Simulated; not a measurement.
# The self-interstitial O_i (10-fold void) in LiMgVO4 (Cmcm) at charge −1, part 2 of 2

Wanted: the geometry of O_i (10-fold void) at charge −1 in LiMgVO4 (Cmcm), and the states that it brings. We take a cell of 56 host atoms with 1 O put in.

Plane-wave PAW DFT, PBEsol; relaxation and single points of a defect supercell at fixed charge in a uniform background.

So far: Starting point; Geometry, PBEsol.

## 2. Geometry, PBEsol (continued)

Level of this step: plane-wave PAW DFT, PBEsol; relaxation of all atoms of a defect supercell at fixed charge in a uniform background.

Relaxation path (22 of 41):

| step | energy less that of the first step (eV) | largest force component (eV/Å) |
| --- | --- | --- |
| 1 | 0.0000 | 4.7630 |
| 3 | -3.6377 | 0.8455 |
| 5 | -3.7902 | 0.2628 |
| 7 | -3.8171 | 0.0759 |
| 9 | -3.8310 | 0.1539 |
| 11 | -3.8516 | 0.1839 |
| 12 | -3.8976 | 0.2583 |
| 14 | -3.9183 | 0.2636 |
| 16 | -4.0058 | 0.4099 |
| 18 | -4.1290 | 0.5443 |
| 20 | -4.1900 | 0.2189 |
| 22 | -4.2167 | 0.1301 |
| 24 | -4.2348 | 0.0975 |
| 26 | -4.2452 | 0.0588 |
| 28 | -4.2670 | 0.2007 |
| 30 | -4.2967 | 0.0761 |
| 31 | -4.2848 | 0.2715 |
| 33 | -4.3034 | 0.1129 |
| 35 | -4.3065 | 0.0140 |
| 37 | -4.3094 | 0.0224 |
| 39 | -4.3098 | 0.0213 |
| 41 | -4.3098 | 0.0064 |

Relaxation steps 4, 19, 25, 31 were tried and not accepted.

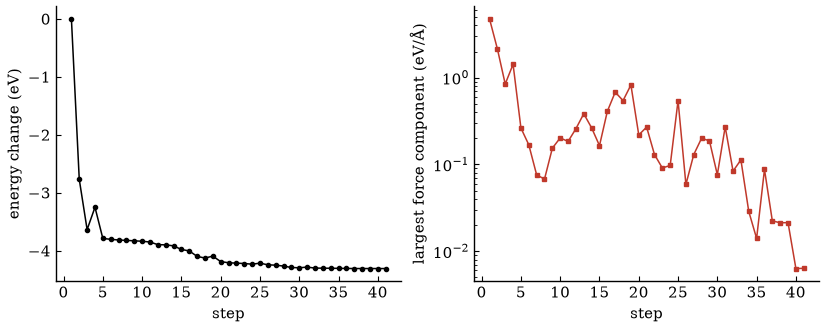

Energy and largest force along the relaxation.

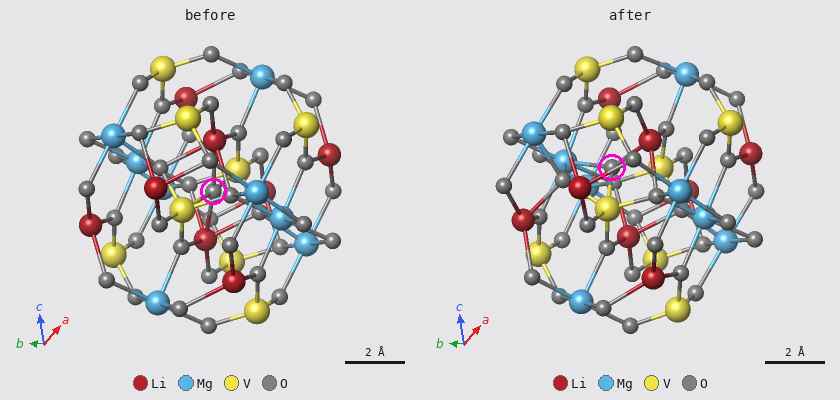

Before and after: the atoms that start within 5 Å of the centre. O57, which moves most, is ringed if it is among them.

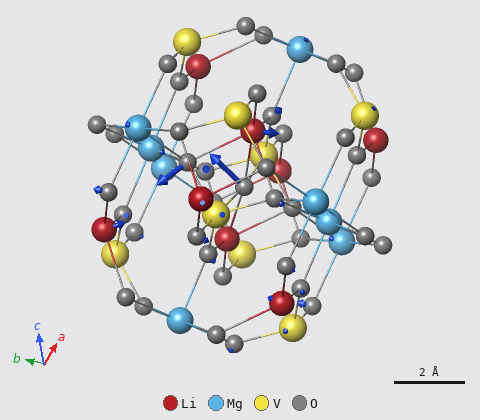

Displacements in the relaxation from the typed sites near the centre, exaggerated, the mean shift taken out; the longest in the cell stands for 1.17 Å.

The atoms that moved most (Å, from the sites as typed, ahead of the random displacement, the mean shift of all atoms taken out):

| atom | dx | dy | dz | length |
| --- | --- | --- | --- | --- |
| O57 | 0.895 | 0.303 | -0.694 | 1.173 |
| O34 | 0.356 | -0.760 | -0.338 | 0.905 |
| Li2 | -0.398 | 0.135 | 0.098 | 0.431 |
| Li4 | -0.252 | 0.214 | -0.026 | 0.331 |
| O40 | 0.204 | -0.054 | -0.124 | 0.245 |
| O44 | -0.057 | 0.175 | 0.129 | 0.225 |
| O52 | 0.038 | 0.073 | 0.183 | 0.200 |
| O54 | -0.156 | 0.001 | 0.062 | 0.167 |

The largest force component ends at 0.0064 eV/Å, within the tolerance of 0.02 eV/Å. The energy fell by 4.31 eV, counted from the randomly displaced start.

Neighbours of O57 at the end:

| atom | distance (Å) |
| --- | --- |
| Li2 | 1.849 |
| V18 | 1.874 |
| O34 | 1.977 |
| Mg14 | 2.066 |
| O44 | 2.461 |
| O45 | 2.484 |
| O52 | 2.521 |
| V23 | 2.572 |

## 3. Single point on the relaxed structure

Defect states can disperse in a cell of this size, so the energy is taken again at a 2×2×2 shifted mesh, on the relaxed structure. This run also reports how far each state near the gap is spread, and the spin density at the nuclei.

The sampling is now a 2×2×2 shifted mesh.

File qm1_M1.point/input.yaml:

```yaml
crystal:
  checkpoint: "../qm1_M1.relax.run"
  host: checkpoint
total_charge: -1
basis:
  ecutwfc: 420
  xc_grid: 2
hamiltonian:
  xc: pbesol
kpoints:
  mp_grid: { grid: [2, 2, 2], shift: [0.5, 0.5, 0.5] }
magnetization:
  spin_polarized: true
  initial_magnetization: 1
  spin_locking: { lock_magnetization: hard }
scf:
  occupations: { method: fermi_dirac, width: 0.01 }
  max_iter: 100
output:
  forces: true
  eigenvalues: true
  charged_corrections:
    epsilon: [3.63, 3.69, 3.6]
    static_epsilon: [12.15, 8.58, 7.38]
    defect_position: [0.512065, 0.487935, 0.487935]
  eigenstates: { localisation: true }
  populations: true
  efg: {}
checkpoint:
  read: "../qm1_M1.relax.run"
  write: "../qm1_M1.point.run"
  compress: false
  write_wavefunctions: false
  write_every: 100000
```

Started as:

```console
$ dft run input.yaml --threads 4 --pin off --max-ram 7536MiB --backend cpu --events-out ev --progress --plain --runs-dir out
```

Numbers of over 12 decimals in the logs are rounded to 6 here.

Log:

```text
[...]
crystal.checkpoint: the structure is that of <dir>, a `relax` run, at its step 41: its result, under pbesol at a charge of -1 e; 57 atoms read, 0 with a starting moment; crystal.structure_sha256 for this input is
[...]
Crystal: 57 atoms, lattice volume = 599.453 Å³
Basis set: ecut = 420 eV, 11639 PW (Γ), exchange–correlation on 144×120×144 points (8 copies of the dense FFT grid, shifted against one another)
Bands: 261, of which v1, the nominal top of the filled ones, is band 204 counted from 1 (203 counted from 0)
Symmetry: 1 space group operations
[...]
k-points: 4 of 8 (time reversal used)
[...]
Starting moments: Σ|m| = 1 μB on 57 of 57 sites; this step starts from the density that it was given
[...]
SCF iter   8: F=-58560.297918 eV  HF=-58560.297918 eV  |F-HF|=1.77e-8  |Δ(HF+E_count)|=   1.46e-9  Δρ=1.11e-6 (↑1.11e-6 ↓9.94e-7)  dr2=2.60e-8  dr2_m=8.62e-10  M=1.000 μB ∫|m|=1.127 μB  ethr=2.15e-11  ⟨swp⟩=3.0  Hψ=4766  notcnv=0
SCF 1 converged in 8 iterations: F = -58560.297918 eV  dr2 = 2.60e-8
[...]
SCF converged after 8 iterations
Stability checked in part: among states of this total moment the steps that led to this state did not find it unstable. No probe was made; neither looks for a lower state of another moment (fixed_total_moment; see scf.lower_state_search)
Magnetization: 1.0000 μB (204.0000 up, 203.0000 down)
Absolute magnetization: 1.1307 μB (∫|ρ↑−ρ↓|, with the PAW one-centre terms)
[...]
Per-site moments (μB) at R_I (Å): [(-2.9738549837523464e-6, 0.778757), (0.00098727, 0.762867), (9.834789362325996e-5, 0.790148), [... 54 left out ...]
Free energy (F): -58560.297918 eV
[...]
Internal energy: -58560.297918 eV  (E = F + TS)
E sigma→0 (E₀):  -58560.297918 eV
Fermi energy:    7.340379 (↑ 7.827732, ↓ 6.968211) eV
[...]
--- Forces (eV/Å), atoms counted from 1 ---
  atom   1  Li     0.00216752    -0.00225141     0.00143265
  atom   2  Li     0.00136123     0.00233247    -0.00444461
  [... 4 atoms left out ...]
  atom   7  Li    -0.00247220     0.00362738     0.00382358
  [... 10 atoms left out ...]
  atom  18  V      0.02128081     0.00255771    -0.00267147
  [... 4 atoms left out ...]
  atom  23  V     -0.01487552     0.00354404    -0.00364685
  [... 1 atom left out ...]
  atom  25  O     -0.00347017     0.00485499     0.00230966
  [... 5 atoms left out ...]
  atom  31  O     -0.00169992    -0.00172700     0.00373634
  [... 12 atoms left out ...]
  atom  44  O      0.00617140     0.00286716    -0.00544316
  atom  45  O     -0.00123270     0.00440491     0.00420088
  [... 6 atoms left out ...]
  atom  52  O      0.00324515    -0.01161127    -0.00411727
  [... 4 atoms left out ...]
  atom  57  O     -0.00354832    -0.01123324     0.00121904
  max |Σ_I F_I| component: 1.78e-5 eV/Å
--- PAW observables at the nuclei: V_zz in 10²¹ V/m², potentials from the cell's mean, atoms counted from 1 ---
  [... 2 lines on atoms farther from the defect left out ...]
  atom   2  Li V_zz =    -0.134486   η = 0.4866   by run symmetry: allowed
            electrostatic potential = -169.524216 V   contact ρ = 93.032415 e/Å³   contact ρ_s (e/Å³): all electrons -0.000415, valence -0.000198
  [... 8 lines on atoms farther from the defect left out ...]
  atom   7  Li V_zz =    -0.152276   η = 0.2738   by run symmetry: allowed
[...]
atom  18  V  V_zz =    -5.224492   η = 0.9446   by run symmetry: allowed
[...]
atom  23  V  V_zz =    -4.161845   η = 0.4831   by run symmetry: allowed
[...]
atom  25  O  V_zz =    +1.817704   η = 0.0149   by run symmetry: allowed
[...]
atom  31  O  V_zz =    +2.469445   η = 0.3114   by run symmetry: allowed
[...]
atom  44  O  V_zz =    -1.700722   η = 0.9542   by run symmetry: allowed
[...]
atom  45  O  V_zz =    +3.064991   η = 0.8562   by run symmetry: allowed
[...]
atom  52  O  V_zz =    -3.102484   η = 0.6243   by run symmetry: allowed
[...]
atom  57  O  V_zz =   +10.369958   η = 0.4873   by run symmetry: allowed
[...]
F Makov-Payne    = n/a  (the rows are of the electrons' constant alone; dft place-levels tells what screens the charge)
[...]
--- Band table (eV; the first three rows and the last of 8) ---
[...]
[... further k-points left out ...]
--- Löwdin populations: 57 sites ---
  site symbol       q [e]    m [muB]
     0     Li      2.2937    -0.0001
     1     Li      2.2978    -0.0010
  [... 4 atoms left out ...]
     6     Li      2.2921    -0.0003
  [... 10 atoms left out ...]
    17      V     11.6846    -0.0264
  [... 4 atoms left out ...]
    22      V     11.7057    -0.0023
  [... 1 atom left out ...]
    24      O      6.7788     0.0020
  [... 5 atoms left out ...]
    30      O      6.9300     0.0032
  [... 12 atoms left out ...]
    43      O      6.7468     0.0359
    44      O      6.9834     0.0046
  [... 6 atoms left out ...]
    51      O      6.9042     0.0063
  [... 4 atoms left out ...]
    56      O      6.7604     0.4574
  spilling = 0.005544 (of n_electrons = 407.000000)
```

The job ended after 84 s (4 threads of Arm Neoverse V2, shared host; peak memory 3.4 GiB; 5.5 min of CPU time).

Under PBEsol at a 2×2×2 shifted mesh the largest force component on this structure is 0.02 eV/Å.

From eigenstates.tsv, first k-point; energies on the run's zero. The participation number counts the atoms that a state is spread over, of 57; bands count from 0.

| spin | band | energy (eV) | occupation | participation | largest share on | share |
| --- | --- | --- | --- | --- | --- | --- |
| down | 197 | 5.084 | 1.00 | 24.8 | O54 | 0.09 |
| down | 198 | 5.162 | 1.00 | 28.0 | O57 | 0.06 |
| down | 199 | 5.253 | 1.00 | 27.9 | O25 | 0.07 |
| down | 200 | 5.363 | 1.00 | 20.9 | O25 | 0.10 |
| down | 201 | 5.698 | 1.00 | 5.9 | O54 | 0.28 |
| down | 202 | 5.990 | 1.00 | 5.4 | O57 | 0.35 |
| down | 203 | 7.944 | 0.00 | 3.7 | O34 | 0.37 |
| down | 204 | 8.911 | 0.00 | 13.5 | V20 | 0.15 |
| down | 205 | 8.991 | 0.00 | 8.6 | V20 | 0.25 |
| down | 206 | 9.022 | 0.00 | 10.3 | V20 | 0.22 |
| down | 207 | 9.075 | 0.00 | 12.4 | V20 | 0.18 |
| up | 198 | 5.063 | 1.00 | 27.5 | O45 | 0.06 |
| up | 199 | 5.205 | 1.00 | 25.6 | O38 | 0.07 |
| up | 200 | 5.308 | 1.00 | 20.0 | O25 | 0.11 |
| up | 201 | 5.549 | 1.00 | 6.8 | O57 | 0.29 |
| up | 202 | 5.770 | 1.00 | 6.9 | O57 | 0.26 |
| up | 203 | 6.726 | 1.00 | 3.6 | O34 | 0.37 |
| up | 204 | 8.909 | 0.00 | 13.6 | V20 | 0.14 |
| up | 205 | 8.988 | 0.00 | 8.9 | V20 | 0.25 |
| up | 206 | 9.020 | 0.00 | 10.3 | V20 | 0.22 |
| up | 207 | 9.073 | 0.00 | 13.0 | V20 | 0.17 |
| up | 208 | 9.081 | 0.00 | 10.0 | V17 | 0.18 |

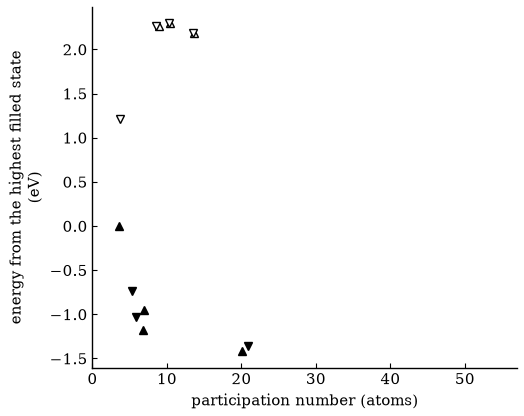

States next to the filling edge at the first k-point: energy against spread. Filled marks are occupied, open marks empty; triangles up and down are the spins.

Under PBEsol at the first k-point of a 2×2×2 shifted mesh, the highest filled state is spin up, spread over 4 of 57 atoms, and the lowest empty one, 1.22 eV above it, is spin down, spread over 4 of 57 atoms.

Löwdin populations of the atoms near the centre, and their excess over far atoms of the same element, which can also hold differences between inequivalent host sites (the log counts sites from 0):

| atom | distance from the centre (Å) | electrons | excess |
| --- | --- | --- | --- |
| O57 | 1.17 | 6.760 | -0.106 |
| V18 | 1.90 | 11.685 | -0.026 |
| O31 | 1.96 | 6.930 | 0.063 |
| V23 | 2.03 | 11.706 | -0.005 |
| Li7 | 2.08 | 2.292 | -0.001 |
| O45 | 2.09 | 6.983 | 0.117 |
| Li2 | 2.13 | 2.298 | 0.005 |
| O25 | 2.27 | 6.779 | -0.088 |

The largest moments in the atoms' spheres: O34 0.40, O57 0.39, O44 0.03, O40 0.02, V24 0.01, V18 -0.01 μB.

Contact couplings A = (2/3) μ0 ge μB gN μN ρs / (2S h), for each element's most abundant magnetic isotope:

| atom | isotope | distance from the centre (Å) | contact spin density (e/Å³) | A (MHz) |
| --- | --- | --- | --- | --- |
| O34 | 17O | 2.82 | 0.472 | -42.4 |
| O57 | 17O | 1.17 | 0.414 | -37.2 |
| V18 | 51V | 1.90 | -0.186 | -32.5 |
| O40 | 17O | 4.29 | 0.294 | -26.4 |
| O44 | 17O | 2.42 | 0.102 | -9.2 |
| V24 | 51V | 4.33 | 0.0431 | 7.5 |
| V23 | 51V | 2.03 | -0.0218 | -3.8 |
| Mg14 | 25Mg | 2.82 | -0.0834 | 3.4 |
| Li4 | 7Li | 4.11 | 0.0120 | 3.1 |
| O54 | 17O | 3.62 | 0.0220 | -2.0 |

## 4. What came out

| Quantity | Value |
| --- | --- |
| charge | −1 |
| total moment | 1.00 μB, locked in the input |
| energy gained in the first finished relaxation of this state as set up | 4.31 eV, from the start as set up |
| largest displacement from the places given at the start | 1.17 Å |
| neighbours of O57 | Li 1.85, V 1.87, O 1.98, Mg 2.07, O 2.46, O 2.48, O 2.52 Å |
| highest filled state at the first k-point | spin up, spread over 4 of 57 atoms |
| lowest empty state at the first k-point | 1.22 eV above it, spin down, spread over 4 of 57 atoms |
| largest moment in an atom's sphere | 0.40 μB on O34; 1 other comes within a tenth of that |
| largest contact hyperfine coupling | -42 MHz (17O, O34) |

**Reading.** At charge −1 the cell relaxes by 4.31 eV from its start (a figure that depends in part on that start) in its first finished relaxation; after the last one (PBEsol) atoms stand up to 1.17 Å from the places given at the start; at the first k-point the highest filled state is spread over 4 of 57 atoms and the lowest empty one lies 1.22 eV above it. The energy fell by 4.310 eV from the randomly displaced start; against the sites as typed, O57 ends farthest off, by 1.17 Å, once the mean shift is taken out. O57 ends 1.17 Å from where it was put, so the defect's name tells the start alone. Limits: the images are only 8.4 Å apart; PBEsol makes the gap too small and tends to spread out bound carriers.

[Logs are printed without paths, hosts, clocks, repeated set-up lines and the standing remarks that a program may print on its own settings, such as how far it seeks lower states.]

[Hosts, paths, dates, database ids (printed as entryN), source tags and the programs' standing remarks are cut or masked in the printed files.]

[A defect's name tells the site on which it was built; relaxed atoms can leave that site.]

[For some hosts the program warned that the k-mesh of the response run may be too coarse for force constants and the static dielectric constant; such warnings are not shown here.]
